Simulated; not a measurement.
Input of the run:

```
crystal:
  lattice:
    - [1.5958551997, 0.9213674291, 5.1799274002]
    - [-1.5958551997, 0.9213674291, 5.1799274002]
    - [0.0, -1.8427348583, 5.1799274002]
  atoms:
    - { symbol: Zr, position: [0.5, 0.5, 0.5] }
    - { symbol: Nb, position: [0.0, 0.0, 0.0] }
    - { symbol: "N", position: [0.748854486, 0.748854486, 0.748854486] }
    - { symbol: "N", position: [0.251145514, 0.251145514, 0.251145514] }
basis:
  ecutwfc: 500
kpoints:
  mp_grid: { grid: [18, 18, 18] }
  band_path:
    path:
      - [[0.0, 0.0, 0.0], [0.5, 0.5, 0.5], [0.81224088, 0.18775912, 0.5]]
      - [[0.5, -0.18775912, 0.18775912], [0.5, 0.0, 0.0], [0.0, 0.0, 0.0], [0.34387956, -0.34387956, 0.0]]
      - [[0.65612044, 0.0, 0.34387956], [0.5, 0.0, 0.5], [0.0, 0.0, 0.0]]
    npoints: 14
hamiltonian:
  xc: r2scan
scf:
  occupations: { method: gaussian, width: 0.1 }
  n_extra_bands: 10
output:
  forces: true
  stress: true
  eigenvalues: true
  populations: true
  dos: { projected: true, de: 0.02, nscf_kmesh: { grid: [22, 22, 22] } }
  bader: true
  write_density: true
  write_potential: true
  elf: true
  volumetric_format: npy
```

Run as:
```bash
dft run input.yaml --threads 1 --pin off --max-ram 2560MiB --backend cpu --events-out ev --progress --plain --runs-dir out
```

What does the calculation give for the electronic structure? The path is Γ–T–H2|H0–L–Γ–S0|S2–F–Γ.

A metal: 3 bands cross the Fermi level along this path. Bands cross the Fermi level on T–H2, H0–L, L–Γ, Γ–S0 and F–Γ, and not on Γ–T and S2–F. At T the nearest levels lie 0.29 eV below and 0.54 eV above the Fermi level. The density of states at the Fermi level is about 1.4 per eV and cell (mean within 0.25 eV), or 0.36 per atom.

The electron count is odd and the run has no spin polarisation, so a magnetic state may lie lower.

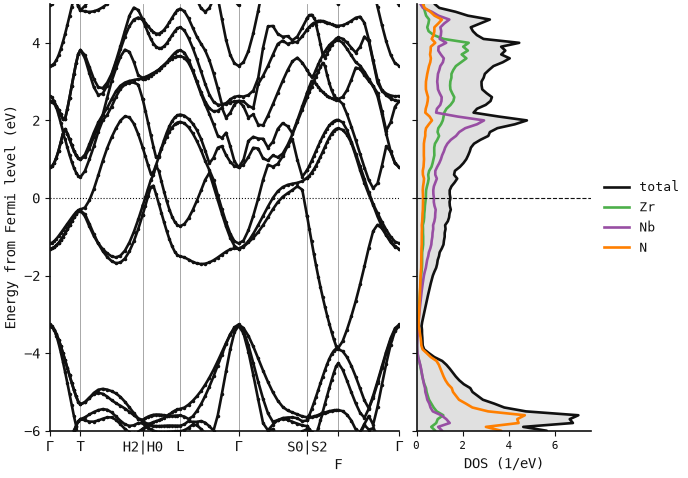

Band structure and density of states. Energies are counted from the Fermi level. The partial curves are projected on Löwdin-orthogonalised atomic shells.

Run time: the r2SCAN single point behind this (4 atoms in its input) needed 2.8 min on one thread of Intel Xeon Platinum 8375C (Ice Lake), with a peak memory of 1.4 GiB. The host was shared with other jobs. The program was a development build.
